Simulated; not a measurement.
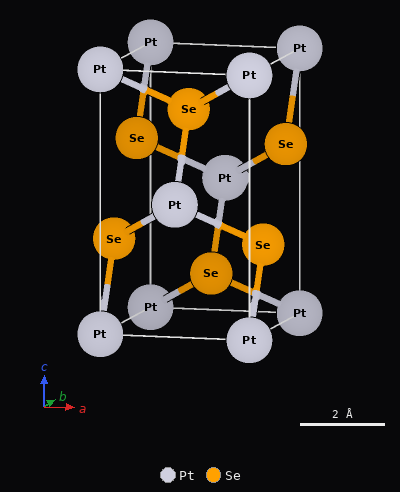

The structure as given in the input (ball-and-stick view of the cell of the calculation, seen slightly off an axis). An atom can appear more than once, as a periodic image.

## Single-point calculation of PtSe2

System: PtSe2 (6 atoms in the cell).
Method: DFT LDA+D3(BJ), scalar-relativistic, plane waves, PAW, PAW set soft_1, no spin polarisation.

The structure derives from an entry of the Crystallography Open Database.

Input file:
```yaml
crystal:
  lattice:
    - [-3.7150659736, 0.0, 0.0]
    - [0.0, 0.0, -4.5588344711]
    - [0.0, -6.4346830198, 0.0]
  atoms:
    - { symbol: Pt, position: [0.5, 0.0, 0.5] }
    - { symbol: Pt, position: [1.0, 0.0, 1.0] }
    - { symbol: Se, position: [0.5, 0.725021786, 0.1666666667] }
    - { symbol: Se, position: [0.0, 0.725021786, 0.6666666667] }
    - { symbol: Se, position: [0.0, 0.274978214, 0.3333333333] }
    - { symbol: Se, position: [0.5, 0.274978214, 0.8333333333] }
basis:
  ecutwfc: 420
kpoints:
  mp_grid: { grid: [10, 10, 6] }
hamiltonian:
  xc: lda
  pseudopotentials: { kind: paw, paw: { folder: soft_1 } }
  dispersion: d3bj
scf:
  occupations: { method: gaussian, width: 0.15 }
output:
  forces: true
  stress: true
  eigenvalues: true
  write_density: true
  write_potential: true
  elf: true
  volumetric_format: npy
```

Command:
```bash
dft run input.yaml --threads 2 --pin off --max-ram 4096MiB --backend cpu --events-out ev --progress --plain --runs-dir out
```

What the program printed:
```
Warning: [file] the record states the generating functional pbe (its physics header spells it `PBE`), which answers neither for hamiltonian.xc's functional nor for the lda family's — results may be inconsistent (PPs are generated against a specific XC)
Warning: [file] the record states the generating functional pbe (its physics header spells it `PBE`), which answers neither for hamiltonian.xc's functional nor for the lda family's — results may be inconsistent (PPs are generated against a specific XC)
Warning: the engine holds no damping parameters fitted to this dispersion correction and functional, so the run takes those fitted to pbe (hamiltonian.dispersion, under Limitations)
Engine: dft, aarch64-unknown-linux-gnu
Pseudopotentials: kind: paw
Pseudopotential: Pt, paw, valence charge 18, recommended cutoff 420 eV (normal), [file]
Pseudopotential: Se, paw, valence charge 16, recommended cutoff 420 eV (normal), [file]
Functional definition: SPW92
  exchange = slater_x
  correlation = pw_c
Crystal: 6 atoms, lattice volume = 108.980 Å³
Basis set: ecut = 420 eV, 2131 PW (Γ)
Bands: 60, of which v1, the nominal top of the filled ones, is band 50 counted from 1 (49 counted from 0)
Symmetry: 8 space group operations
Space group: P-3m1 (ITA 164), of the structure as read, at distance tolerance 4.8e-5 Å
k-points: 192 of 600
Non-local potential: Pt, projectors of the file, l = 0: 3, l = 1: 2, l = 2: 2, l = 3: 1
Non-local potential: Se, projectors of the file, l = 0: 2, l = 1: 2, l = 2: 3, l = 3: 1
PAW form: soft (Blöchl's): semilocal exchange-correlation on the pseudo side does not see the compensation charge
PAW frozen core: Pt, regenerated for the run's functional, and the local potential with it (the file was generated under x = pbe(κ = 0.804, μ = 0.2195149727645171), c = pbe(β = 0.06672455060314922))
PAW frozen core: Se, regenerated for the run's functional, and the local potential with it (the file was generated under x = pbe(κ = 0.804, μ = 0.2195149727645171), c = pbe(β = 0.06672455060314922))
PAW one-centre angular grid: Pt, 590 points (default); XC on 64 Gauss nodes
PAW one-centre angular grid: Se, 590 points (default); XC on 64 Gauss nodes
Initial density: superposition of atomic densities (chi_scale 0.1, normalization cell, long waves kept (reshape's long-wave potential 0.00 eV rms))
Initial wavefunctions: pseudopotential atomic-orbital guess
Functional: x = slater, c = lda
SCF iter   1: F=—  HF=-46031.731542 eV  |F-HF|=—  |Δ(HF+E_count)|=         —  Δρ=5.13e-2  dr2=1.40e0  ethr=3.10e-3  ⟨swp⟩=5.6  Hψ=37698  notcnv=0  defer=23
preconditioner: auto → Kerker (q_TF=auto, 2.689 Å⁻¹)  [metal: Δε(μ)=0.015 eV  Ē_g=10.468 eV  σ=0.150 eV  W_gap=0.06  n_scr=36 (ndim 8)  ℏωp=23.6 eV  f_vac=0.001  D(μ)=1.10/eV (n_scr^D=2)]
SCF iter   2: F=—  HF=-46031.407576 eV  |F-HF|=—  |Δ(HF+E_count)|=   3.24e-1  Δρ=2.51e-2  dr2=3.89e-1  ethr=1.40e-3  ⟨swp⟩=2.0  Hψ=14816  notcnv=0  defer=713
SCF iter   3: F=—  HF=-46031.309176 eV  |F-HF|=—  |Δ(HF+E_count)|=   9.84e-2  Δρ=8.44e-3  dr2=6.89e-2  ethr=3.89e-4  ⟨swp⟩=2.2  Hψ=13195  notcnv=0  defer=713
SCF iter   4: F=—  HF=-46031.290613 eV  |F-HF|=—  |Δ(HF+E_count)|=   1.86e-2  Δρ=1.37e-3  dr2=4.66e-3  ethr=6.89e-5  ⟨swp⟩=3.0  Hψ=19854  notcnv=0  defer=713
SCF iter   5: F=—  HF=-46031.289216 eV  |F-HF|=—  |Δ(HF+E_count)|=   1.40e-3  Δρ=8.13e-4  dr2=1.19e-3  ethr=4.66e-6  ⟨swp⟩=2.0  Hψ=18885  notcnv=0  defer=713
SCF iter   6: F=—  HF=-46031.288831 eV  |F-HF|=—  |Δ(HF+E_count)|=   3.85e-4  Δρ=2.42e-4  dr2=1.21e-4  ethr=1.19e-6  ⟨swp⟩=2.2  Hψ=18503  notcnv=0  defer=713
SCF iter   7: F=—  HF=-46031.288805 eV  |F-HF|=—  |Δ(HF+E_count)|=   2.59e-5  Δρ=4.51e-5  dr2=3.74e-6  ethr=1.21e-7  ⟨swp⟩=2.0  Hψ=15069  notcnv=0  defer=713
SCF iter   8: F=—  HF=-46031.288807 eV  |F-HF|=—  |Δ(HF+E_count)|=   2.04e-6  Δρ=1.82e-5  dr2=5.97e-7  ethr=3.74e-9  ⟨swp⟩=2.0  Hψ=20370  notcnv=0  defer=713
SCF iter   9: F=-46031.288807 eV  HF=-46031.288807 eV  |F-HF|=1.12e-9  |Δ(HF+E_count)|=   1.27e-7  Δρ=6.25e-6  dr2=3.11e-8  ethr=1.00e-10  ⟨swp⟩=13.3  Hψ=83779  notcnv=0
SCF 1 converged in 9 iterations: F = -46031.288807 eV  dr2 = 3.11e-8
  greatest PAW one-centre occupation: 1.000 electrons in one spin orbital (limit 2), on the Se atom at site 5 (counted from 0), in its partial waves of l = 2
SCF converged after 9 iterations
Free energy (F): -46031.288807 eV
Harris-Foulkes:  -46031.288807 eV  (|F-HF|=1.12e-9)
Internal energy: -46031.273195 eV  (E = F + TS)
E sigma→0 (E₀):  -46031.281001 eV
Entropy (-TS):   -0.015612 eV (-2.602 meV/atom)
Fermi energy:    14.693535 eV
--- Per-component energies (eV) ---
  E_band       = -1793.990850
  E_kinetic    = 1646.840986
  E_local      = -13022.795070  (includes V_loc(G=0)·N_el)
  E_nonlocal   = -976.720075
  E_hartree    = 6449.580830
  E_xc         = -806.152684
  E_vxc        = -911.072024  (∫ρ·V_xc dr)
  E_paw        = -26599.073258  (= ΣΔE_a)
  E_vpaw       = -1429.403939  (= ΣTr[D̂ρ^β])
  E_aug_tail   = 0.000761  (compensation charges beyond the density's cutoff)
  E_ewald      = -12729.537365
  E_disp       = -3.214575  (pairwise vdW)
  E_core_change = 9.797256  (= ΣΔE_core)
  E_smearing   = -0.015612  (= −TS)
  E_closure    = -0.000000  (closes the sum)
  Σ components = -46031.288807   (vs F -46031.288807, Δ=0.00e0)
--- Forces (eV/Å), atoms counted from 1 ---
  atom   1  Pt    -0.00000000     0.00000000     0.00000000
  atom   2  Pt    -0.00000000     0.00000000     0.00000000
  atom   3  Se     0.00000000     0.00141341    -0.01355844
  atom   4  Se     0.00000000     0.00141341    -0.01355844
  atom   5  Se    -0.00000000    -0.00141341     0.01355844
  atom   6  Se    -0.00000000    -0.00141341     0.01355844
  max |Σ_I F_I| component: 5.20e-18 eV/Å
--- Stress (GPa, compression-positive) ---
        0.031263      -0.000000       0.000000
       -0.000000       0.027335       0.004577
        0.000000       0.004577       0.024211
  P = ⅓ Tr σ = 0.0276 GPa (0.276 kbar)
--- Band table (eV; the first three rows and the last of 192) ---
  k-point 0: bands = ["-84.9492", "-84.9490", "-39.0483", "-39.0412", "-39.0383", "-39.0381", "-38.9393", "-38.9387", "-34.1024", "-34.1021", "-34.1010", "-34.0986", "-34.0969", "-34.0966", "-34.0966", "-34.0965", "-34.0934", "-34.0932", "-34.0929", "-34.0925", "-34.0876", "-34.0874", "-34.0863", "-34.0861", "-34.0850", "-34.0850", "-34.0849", "-34.0849", "-1.6770", "0.3434", "0.7323", "2.1729", "7.0594", "7.0983", "8.0380", "8.0382", "8.9176", "9.2528", "10.4278", "10.4922", "10.7019", "10.7024", "11.0786", "11.2195", "11.2816", "11.6256", "12.1615", "13.6700", "13.6701", "15.1905", "15.5657", "15.5658", "15.7279", "17.6352", "17.6740", "19.1313", "20.1001", "21.0775", "21.8057", "21.8724"]
  k-point 1: bands = ["-84.9492", "-84.9490", "-39.0476", "-39.0410", "-39.0388", "-39.0385", "-38.9393", "-38.9388", "-34.1020", "-34.1019", "-34.1007", "-34.0990", "-34.0969", "-34.0968", "-34.0967", "-34.0966", "-34.0933", "-34.0930", "-34.0928", "-34.0924", "-34.0877", "-34.0873", "-34.0862", "-34.0862", "-34.0855", "-34.0850", "-34.0850", "-34.0848", "-1.5947", "-0.0002", "1.0078", "2.1047", "7.1604", "7.3507", "8.0916", "8.1407", "8.8623", "9.0008", "10.2183", "10.3792", "10.5931", "10.6440", "10.7801", "11.4697", "11.6913", "11.9603", "11.9671", "13.2869", "13.4829", "14.7420", "15.3981", "15.7559", "16.4486", "17.5171", "18.1374", "19.5933", "19.9973", "21.2637", "21.6457", "21.8957"]
  k-point 2: bands = ["-84.9491", "-84.9490", "-39.0457", "-39.0406", "-39.0405", "-39.0391", "-38.9392", "-38.9389", "-34.1014", "-34.1010", "-34.1000", "-34.0998", "-34.0976", "-34.0972", "-34.0967", "-34.0966", "-34.0930", "-34.0928", "-34.0926", "-34.0922", "-34.0879", "-34.0870", "-34.0866", "-34.0864", "-34.0860", "-34.0853", "-34.0850", "-34.0848", "-1.3545", "-0.5043", "1.3518", "1.9197", "7.4515", "8.0001", "8.2433", "8.4174", "8.5006", "8.6967", "9.6436", "10.1608", "10.2954", "10.5032", "10.8830", "11.4426", "11.9600", "12.0600", "12.5830", "12.7727", "13.0447", "13.9709", "15.9571", "16.1977", "16.7416", "17.1879", "19.1164", "19.8165", "20.4229", "21.3829", "21.5312", "22.3155"]
  k-point 191: bands = ["-84.9490", "-84.9490", "-39.0484", "-39.0484", "-39.0411", "-39.0411", "-38.9390", "-38.9390", "-34.1018", "-34.1018", "-34.0987", "-34.0987", "-34.0982", "-34.0982", "-34.0961", "-34.0961", "-34.0917", "-34.0917", "-34.0914", "-34.0914", "-34.0904", "-34.0904", "-34.0859", "-34.0859", "-34.0857", "-34.0857", "-34.0848", "-34.0848", "0.3013", "0.3013", "1.0767", "1.0767", "6.5635", "6.5635", "7.9502", "7.9502", "8.3765", "8.3765", "9.9506", "9.9506", "11.1830", "11.1830", "11.1934", "11.1934", "11.4990", "11.4990", "12.0824", "12.0824", "13.6539", "13.6539", "15.0950", "15.0950", "16.3707", "16.3707", "19.6125", "19.6125", "20.2438", "20.2438", "22.9272", "22.9272"]
```

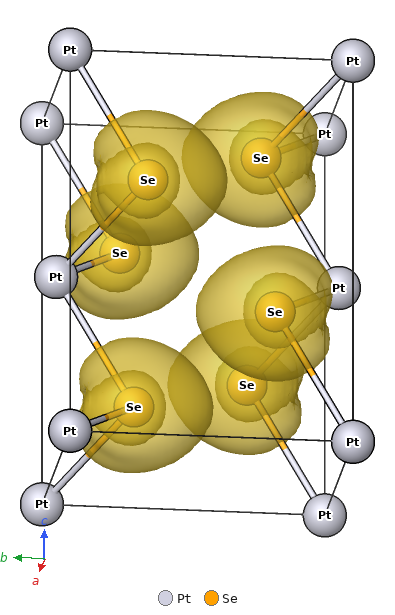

Isosurface of the ELF at 0.65 (yellow), seen at an oblique angle. Core shells and regions of very low density are left out. Sticks mark near contacts. The outline is the calculation cell. Profiles from the grid: Pt–Se (2.48 Å): the ELF is about 0.45 at the midpoint. In a PAW calculation such maps are meaningful between the atoms, not at the nuclei.

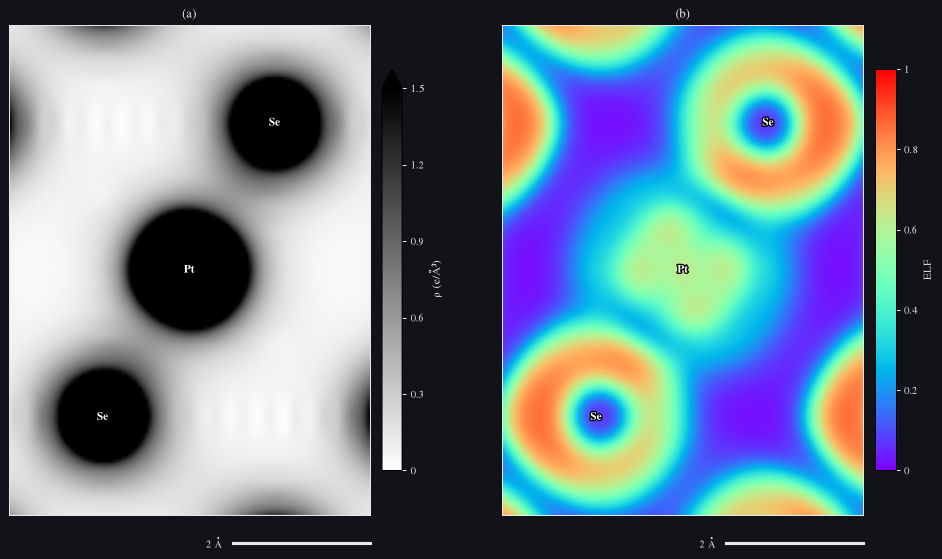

(a) valence pseudo-density; (b) ELF on the (100) plane of the calculation cell. The section cuts through Pt and Se sites. Pt–Se (2.48 Å): ρ is about 0.6 e/Å³ halfway; the ELF is about 0.45 at the midpoint. Away from the nuclei the density in this plane falls to 0.01 e/Å³ at its lowest. The strong features right at Pt lie inside the PAW spheres (semicore, d or f shells) and say nothing about bonding.

Summary:

```json
{"quantity": "outcome", "value": "converged"}
{"quantity": "space group (tolerance 0.01 Å)", "value": "P-3m1 (164)"}
{"quantity": "electrons treated", "value": "100"}
{"quantity": "free energy", "value": "−46031.2888 eV"}
{"quantity": "Fermi energy", "value": "14.694 eV"}
{"quantity": "gap on the k-point mesh", "value": "none (metallic)"}
{"quantity": "pressure", "value": "0.03 GPa"}
{"quantity": "largest force (length of the vector)", "value": "0.014 eV/Å"}
{"quantity": "hardware", "value": "2 threads of Arm Neoverse N1, 98 GiB of memory available, shared host"}
{"quantity": "wall time", "value": "98 s (CPU time 3.2 min)"}
{"quantity": "peak memory", "value": "0.97 GiB"}
```

Notes on the run: the PAW datasets were made with another functional; the dispersion correction has no parameters fitted for this combination and takes those fitted for PBE. Spin–orbit coupling is left out, which matters for Pt.
